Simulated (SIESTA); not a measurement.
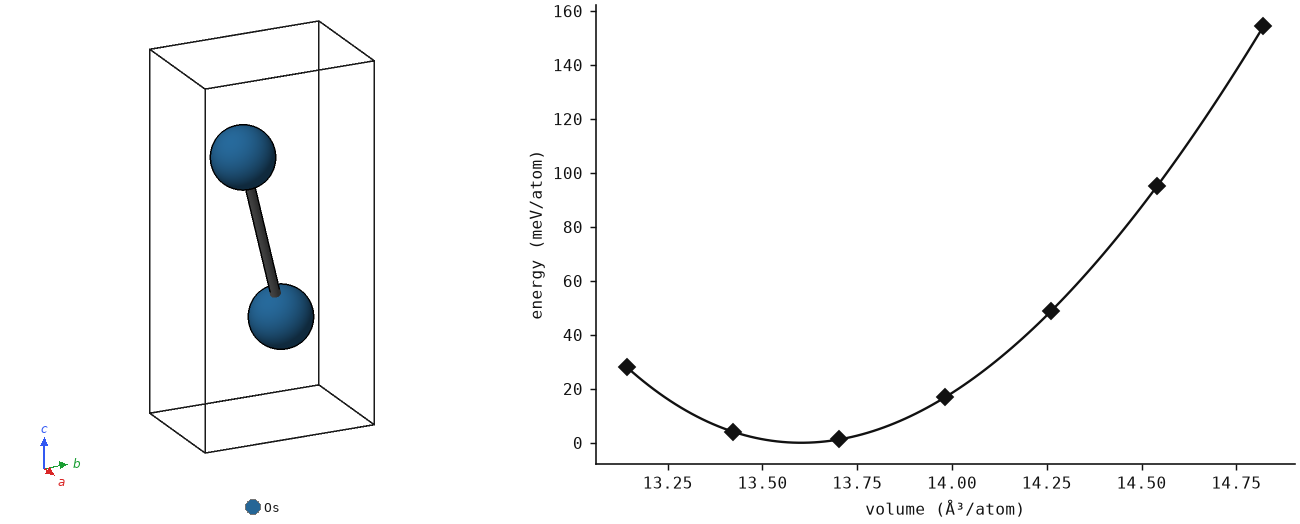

**Figure.** Energy against volume for Os, space group P6_3/mmc (No. 194). The conventional cell is drawn beside the plot.

A third-order Birch–Murnaghan fit gives V0 = 13.60 Å³/atom, B0 = 538 GPa and B′ = 5.1. The energy is 28 meV/atom at volume 13.14 Å³/atom and 154 meV/atom at 14.82 Å³/atom; the lowest computed point is at volume 13.70 Å³/atom (1 meV/atom), in a single well.

How it was computed, with SIESTA 5.4.2: DFT in numerical atomic orbitals with pseudopotentials, no spin polarisation; energies at scaled volumes of the given cell, shape and fractions fixed, counted from the fit's minimum, third-order Birch-Murnaghan fit. Level: PBE.

- k mesh: 11×11×6
- occupations: Fermi–Dirac
- smearing width: 0.05 eV
- potentials: PseudoDojo 0.4 standard, converted to PSML
- program settings: basis DZ, mesh cutoff 800 Ry

Cell as given: a = 2.734 Å, b = 2.734 Å, c = 4.320 Å, α = 90.00°, β = 90.00°, γ = 120.00°; 2 atoms.

Keep in mind: basis without polarisation orbitals; short basis over semicore shells; shape and atomic fractions are frozen while scaling, which makes layered, chain and framework solids too stiff.

Timing: the PBE equation of state behind this (2 atoms in its input) took 90 s (wall time) on one thread of Arm Neoverse V2. The host was shared with other jobs.
